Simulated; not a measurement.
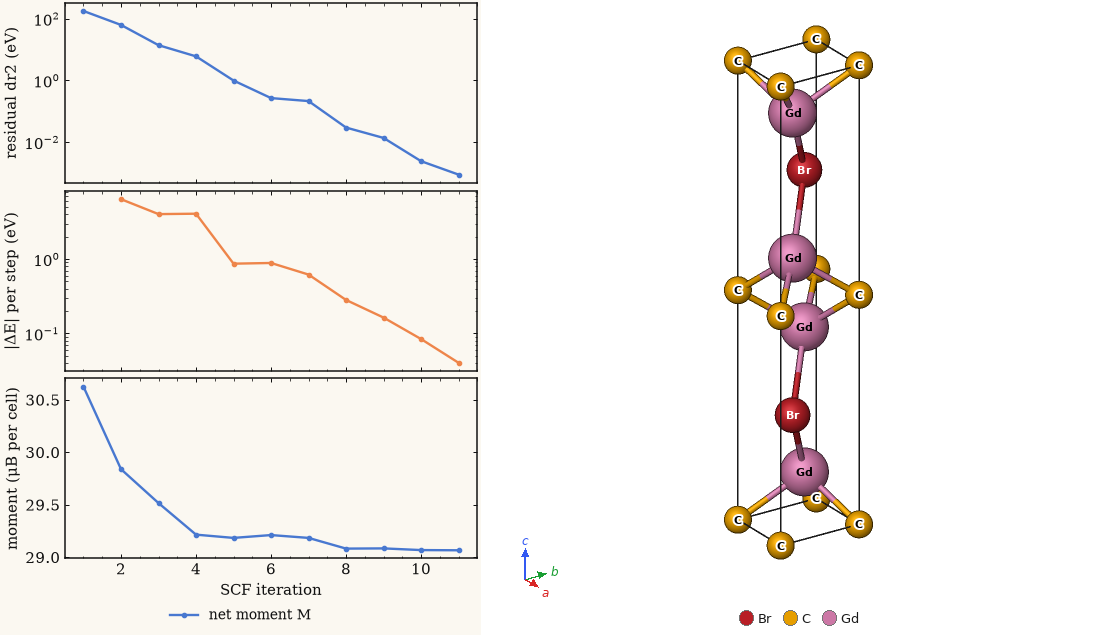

Beside the plot: the structure in its conventional cell.

The plot shows the SCF iterations of a calculation: density residual dr2, step-to-step change of the Harris–Foulkes energy, magnetic moments. dr2 is the charge part; the magnetisation has a residual of its own.

Gd2CBr (8 atoms in the cell), run with an electronic-structure code.

```
crystal:
  lattice:
    - [3.6706483399, 0.0, 0.0]
    - [-1.8353241699, 3.1788747107, 0.0]
    - [0.0, 0.0, 14.0703759539]
  atoms:
    - { symbol: Br, position: [0.3333333333, 0.6666666667, 0.75] }
    - { symbol: Br, position: [0.6666666667, 0.3333333333, 0.25] }
    - { symbol: C, position: [0.0, 0.0, 0.0], spin: -0.12 }
    - { symbol: C, position: [0.0, 0.0, 0.5], spin: -0.12 }
    - { symbol: Gd, position: [0.3333333333, 0.6666666667, 0.0919986368], spin: 7.63 }
    - { symbol: Gd, position: [0.6666666667, 0.3333333333, 0.5919986368], spin: 7.63 }
    - { symbol: Gd, position: [0.6666666667, 0.3333333333, 0.9080013632], spin: 7.63 }
    - { symbol: Gd, position: [0.3333333333, 0.6666666667, 0.4080013632], spin: 7.63 }
  symmetry: { detect: false }
basis:
  ecutwfc: 420
kpoints:
  mp_grid: { grid: [9, 9, 2] }
hamiltonian:
  xc: pbesol
  hubbard: { sites: [{ species: Gd, l: f, u_eff: 8.0 }], double_counting: fll }
scf:
  occupations: { method: cold, width: 0.025 }
  lower_state_search: "off"
output:
  forces: true
  eigenvalues: true
  stress: true
magnetization:
  spin_polarized: true
```

Command:
```bash
dft run input.yaml --threads 8 --pin off --max-ram 14336MiB --backend cpu --events-out ev --progress --plain --runs-dir out
```

Q: How did this run end?

A: It did not finish: the time limit cut it off after 11 iterations. The residual is still falling at the last step (down to 9 × 10⁻⁴). The program keeps the magnetisation out of the quasi-Newton mixer until iteration 10 and then restarts the mixer with it.

Q: What is the residual at the start and at the end?

A: It starts near 200 and ends near 9 × 10⁻⁴ eV.

Q: What happens to the magnetisation?

A: The net moment goes from 30.6 to 29.1 μB per cell, though in an unconverged run this needn't be final.

Cost: the run behind this (8 atoms in its input) was stopped at its time limit after 48 s of wall time on 8 threads of Arm Neoverse V2, with a peak memory of 2 GiB. The host was shared, and the program was a development build.
